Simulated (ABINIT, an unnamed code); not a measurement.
# Quasiparticle gap of CsPbF3 (Pm-3m) in ABINIT, part 3 of 3

Aim: the G0W0 gap of CsPbF3 (Pm-3m) on PBEsol, step by step.

ABINIT 10.8.3; PBEsol and many-body steps on it, plane waves. Known limits of the many-body steps: not at the basis limit; no spin-orbit coupling; coarse k mesh.

So far. Step 4 (Empty states on the mesh, 2×2×2 mesh, 85 bands): On this mesh the gap is 2.534 eV. Step 5 (Screening, 2×2×2 mesh, 79 bands, screening to 98 eV): Local fields lower ε∞ by 12 %. On a Γ-centred mesh this coarse the value itself is usually too large, while a short band sum pulls it down.

**6. Self-energy, 2×2×2 mesh, 79 bands, screening to 98 eV**

The self-energy is evaluated for the states that the input lists, and the levels follow from it, in one-shot runs by the linearised quasiparticle equation.

This step: G0W0 on PBEsol, plane waves, norm-conserving pseudopotentials.

Contents of run.abi:

```
acell 3*1.0 Angstrom
rprim 
  4.774800000000 0.000000000000 0.000000000000
  0.000000000000 4.774800000000 0.000000000000
  0.000000000000 0.000000000000 4.774800000000
ntypat 3
znucl 55 82 9
natom 5
typat 1 2 3 3 3
xred 
  0.500000000000 0.500000000000 0.500000000000
  0.000000000000 0.000000000000 0.000000000000
  0.500000000000 0.000000000000 0.000000000000
  0.000000000000 0.500000000000 0.000000000000
  0.000000000000 0.000000000000 0.500000000000
pp_dirpath "pseudos"
pseudos "Cs.upf, Pb.upf, F.upf"
ecut 36
ngkpt 2 2 2
nshiftk 1
shiftk 0 0 0
kptopt 1
chksymbreak 0
istwfk *1
occopt 1
irdwfk 1
optdriver 4
nband 79
gwcalctyp 0
ecutsigx 36
symsigma 1
nkptgw 2
kptgw 
  0.5000000000 0.5000000000 0.5000000000
  0.0000000000 0.0000000000 0.0000000000
bdgw 
  23 29
  24 29
ecuteps 3.6
irdscr 1
ppmodel 1
indata_prefix "in"
outdata_prefix "out"
tmpdata_prefix "tmp"
```

The run is started by

```sh
$ OMP_NUM_THREADS=1 mpirun -n 4 abinit run.abi > log
```

Numbers of over 12 decimals in the logs are rounded to 6 here.

Output:

```text
.Version 10.8.3 of ABINIT. v10.8.2 released Aug 2026.

 Symmetries : space group Pm -3 m (#221); Bravais cP (primitive cubic)
[... echo of the input left out ...]
== DATASET  1 ==================================================================
-   mpi_nproc: 4, omp_nthreads: 1 (-1 if OMP is not activated)

--- !DatasetInfo
iteration_state: {dtset: 1, }
dimensions: {natom: 5, nkpt: 4, mband: 79, nsppol: 1, nspinor: 1, nspden: 1, mpw: 7624, }
cutoff_energies: {ecut:  36.0, pawecutdg:  -1.0, }
electrons: {nelect:   5.20000000E+01, charge:   0.00000000E+00, occopt:   1.00000000E+00, tsmear:   1.00000000E-02, }

 SIGMA: Calculation of the GW corrections

 Based on a program developped by R.W. Godby, V. Olevano, G. Onida, and L. Reining.
 Incorporated in ABINIT by V. Olevano, G.-M. Rignanese, and M. Torrent.
.Using double precision arithmetic ; gwpc =  8

[... cell and pseudopotentials left out ...]
--------------------------------------------------------------------------------

 ==== K-mesh for the wavefunctions ====
 Number of points in the irreducible wedge :     4
[... list of points left out ...]
 Together with 48 symmetry operations and time-reversal symmetry
 yields     8 points in the full Brillouin Zone.

 ==== Q-mesh for screening function ====
 Number of points in the irreducible wedge :     4
[... list of points left out ...]
 Together with 48 symmetry operations and time-reversal symmetry
 yields     8 points in the full Brillouin Zone.

 vcoul_init : cutoff-mode = AUXILIARY_FUNCTION
 q-points for optical limit:   1
     1)      0.000010    0.000020    0.000030
 setmesh: FFT mesh size selected  =    50x   50x   50
          total number of points  =       125000

 Number of electrons calculated from density =   52.0000; Expected =   52.0000
 average of density, n =  0.070785
 r_s =    1.4997
 omega_plasma =   25.6641 [eV]

 === KS Band Gaps ===
  >>>> For spin  1
   Minimum direct gap =   2.5343 [eV], located at k-point      :   0.5000  0.5000  0.5000
   Fundamental gap    =   2.5343 [eV], Top of valence bands at :   0.5000  0.5000  0.5000
                                       Bottom of conduction at :   0.5000  0.5000  0.5000
 SIGMA fundamental parameters:
 PLASMON POLE MODEL  1
 number of plane-waves for SigmaX                 7521
 number of plane-waves for SigmaC and W            251
 number of plane-waves for wavefunctions          7521
 number of bands                                    79
 number of independent spin polarizations            1
 number of spinorial components                      1
 number of k-points in IBZ                           4
 number of q-points in IBZ                           4
 number of symmetry operations                      48
 number of k-points in BZ                            8
 number of q-points in BZ                            8
 number of frequencies for dSigma/dE                 9
 frequency step for dSigma/dE [eV]                0.25
 number of omega for Sigma on real axis              0
 max omega for Sigma on real axis  [eV]           0.00
 zcut for avoiding poles [eV]                     0.10

 EPSILON^-1 parameters (SCR file):
 dimension of the eps^-1 matrix on file            251
 dimension of the eps^-1 matrix used               251
 number of plane-waves for wavefunctions          7521
 number of bands                                    79
 number of q-points in IBZ                           4
 number of frequencies                               2
 number of real frequencies                          1
 number of imag frequencies                          1

 matrix elements of self-energy operator (all in [eV])

 Perturbative Calculation

--- !SelfEnergy_ee
iteration_state: {dtset: 1, }
kpoint     : [   0.500,    0.500,    0.500, ]
spin       : 1
KS_gap     :    2.534
QP_gap     :    4.208
Delta_QP_KS:    1.673
data: !SigmaeeData |
     Band     E0 <VxcDFT>   SigX SigC(E0)      Z dSigC/dE  Sig(E)    E-E0       E
       23   0.677 -21.827 -29.357   6.098   0.758  -0.319 -22.913  -1.086  -0.410
       24   0.677 -21.827 -29.357   6.098   0.758  -0.319 -22.913  -1.086  -0.410
       25   0.677 -21.827 -29.357   6.098   0.758  -0.319 -22.913  -1.086  -0.410
       26   4.259 -21.852 -25.727   3.559   0.798  -0.253 -22.105  -0.252   4.007
       27   6.794 -10.311  -5.937  -2.709   0.853  -0.172  -8.890   1.421   8.215
       28   6.794 -10.311  -5.937  -2.709   0.853  -0.172  -8.890   1.421   8.215
       29   6.794 -10.311  -5.937  -2.709   0.853  -0.172  -8.890   1.421   8.215

--- !SelfEnergy_ee
iteration_state: {dtset: 1, }
kpoint     : [   0.000,    0.000,    0.000, ]
spin       : 1
KS_gap     :    8.107
QP_gap     :   10.244
Delta_QP_KS:    2.138
data: !SigmaeeData |
     Band     E0 <VxcDFT>   SigX SigC(E0)      Z dSigC/dE  Sig(E)    E-E0       E
       24   0.509 -21.398 -28.769   5.972   0.760  -0.316 -22.462  -1.064  -0.555
       25   0.509 -21.398 -28.769   5.972   0.760  -0.316 -22.462  -1.064  -0.555
       26   0.509 -21.398 -28.769   5.972   0.760  -0.316 -22.462  -1.064  -0.555
       27   8.615  -7.822  -3.453  -3.124   0.863  -0.159  -6.748   1.073   9.689
       28   8.745  -7.589  -3.327  -2.990   0.860  -0.162  -6.495   1.094   9.839
       29   8.745  -7.589  -3.327  -2.990   0.860  -0.162  -6.495   1.094   9.839

== END DATASET(S) ==============================================================
================================================================================

 -outvars: echo values of variables after computation  --------
           etotal      0.0000000000E+00
            nband          79
             nkpt           4
          spgroup         221
 [... the other variables as echoed above ...]

 Calculation completed.
```

Numbers from this step:

```yaml
g0w0_gap_on_the_points_computed: 4.208 eV
starting_gap_on_the_mesh: 2.534 eV
k_of_the_valence_top: 0.5, 0.5, 0.5
k_of_the_conduction_bottom: 0.5, 0.5, 0.5
z_at_the_valence_top: 0.798
z_at_the_conduction_bottom: 0.853
least_direct_g0w0_gap_on_the_computed_points: 4.208 eV
```

The gap on the mesh goes from 2.53 eV to 4.21 eV, a correction of +1.67 eV.

Limits: finite bands, cutoff and mesh; no spin-orbit coupling; coarse k mesh. v1 is the top filled band, c1 the lowest empty one. Levels before and after the correction, in eV, zero at the valence-band top of each column:

```
           conduction bottom  valence top
Kohn-Sham               2.53         0.00
     G0W0               4.21         0.00
```

```
                         level  energy (eV)
Kohn-Sham  (0.5 0.5 0.5) v4-v2       -3.583
Kohn-Sham     (0.5 0.5 0.5) v1        0.000
Kohn-Sham  (0.5 0.5 0.5) c1-c3        2.534
     G0W0  (0.5 0.5 0.5) v4-v2       -4.417
     G0W0     (0.5 0.5 0.5) v1        0.000
     G0W0  (0.5 0.5 0.5) c1-c3        4.208
```

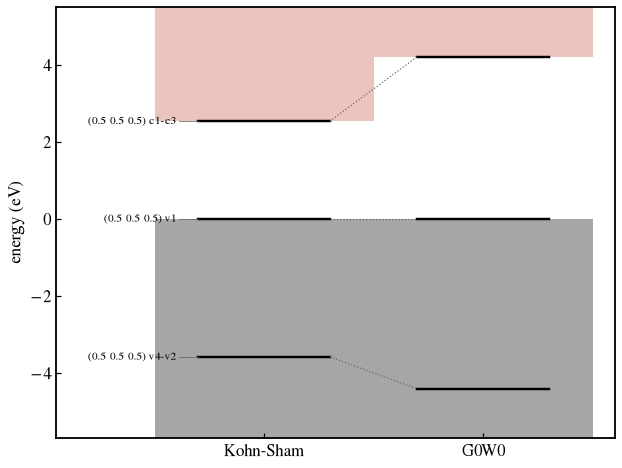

Levels before and after the correction. Shaded: valence and conduction bands.

**8. Outcome**

```yaml
pbesol_gap: 2.53 eV, direct
g0w0_gap_on_the_mesh: 4.21 eV
gw_settings: 2×2×2 mesh, 79 bands, screening to 98 eV, Godby-Needs plasmon pole
known_limits: not at the basis limit; no spin-orbit coupling; coarse k mesh
```

G0W0 moves the gap on the mesh from 2.53 eV to 4.21 eV (+1.67 eV), with Z of 0.80 and 0.85 at the edges. Local fields lower the RPA ε∞ on this mesh from 5.05 to 4.44; a Γ-centred mesh this coarse tends to raise both, most where the direct gap is narrow, while a short band sum lowers them. Only 2 of the mesh's irreducible points were corrected, so a valley elsewhere could overtake. The dearest step here is «bands along the symmetry lines». Bands and cutoff are finite, so the gap is not at the basis limit. The miss can reach some tenths of an eV and take either sign; the mesh is an error of its own. In the G0W0 run levels were corrected at 2 k points alone, so a gap called «on the mesh» is the least over those, and an edge elsewhere would be missed. The 2×2×2 mesh is coarse for this cell, which bears on the long-range parts of exchange and screening. Where an edge is built on 6p states of lead, bismuth or thallium, scalar-relativistic gaps usually stand too wide, by a few tenths to over one eV. This is the ideal cubic cell; many perovskites, halides above all, are cubic only on average, and local tilts or off-centring can widen the gap. The many-body steps are scalar-relativistic: spin-orbit coupling is not in them.

[Paths, hosts, dates, memory and timing lines, banners, echoed tables and standing remarks are left out of the program output.]

[Logs are printed without paths, hosts, clocks, repeated set-up lines and the standing remarks that a program may print on its own settings, such as how far it seeks lower states.]

[Runs of the session that timed out or met a known fault of the program may be left out.]

[Hosts, paths, dates, database ids (printed as entryN), source tags and the programs' standing remarks are cut or masked in the printed files.]

[G0W0 gaps are taken among the corrected bands and points alone; a level outside them can change the order at an edge.]

[Where the unnamed code stands beside ABINIT at settings called matched, ABINIT's density can come from a denser mesh and the files from another edition; pairs whose starting gaps differed by over 0.03 eV were left out, so agreement reads better than it is.]
